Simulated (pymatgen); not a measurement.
# FeAgO₂: powder lines when the lattice is scaled

FeAgO₂ (space group R3m, No. 160), a = 2.948 Å and c = 18.271 Å (computed by DFT). Kinematic patterns for Cu Kα radiation (1.5418 Å), computed for this cell and for copies with all axes scaled by +1.0 % and +2.0 %.

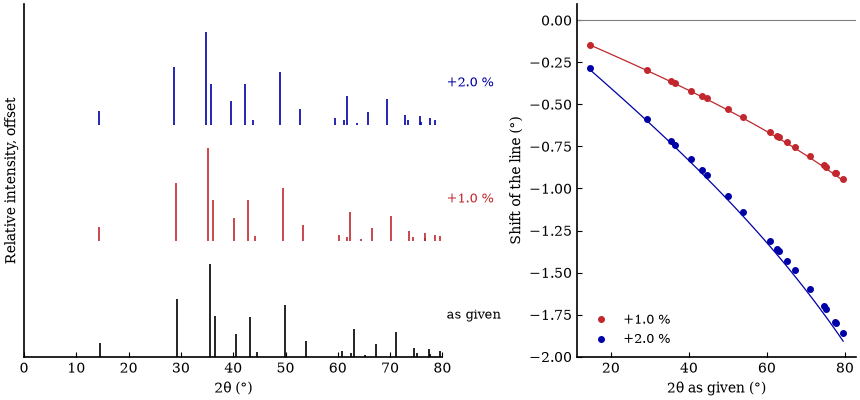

When every axis grows by 2.0 %, (003) at 14.54° moves by −0.29° and (205) at 79.55° by −1.86°. Differentiating Bragg's law gives Δ(2θ) = −2 tan θ · Δd/d (the curves on the right), so the same strain shifts lines at high angles most. That's why lattice constants are best taken from them. Whether FeAgO₂ takes this structure at room conditions isn't tested here.

Run times and hardware (pymatgen, X-ray powder pattern, FeAgO2): 3 runs, 1.3 s each, on 1 thread of Arm Neoverse V2, shared host.
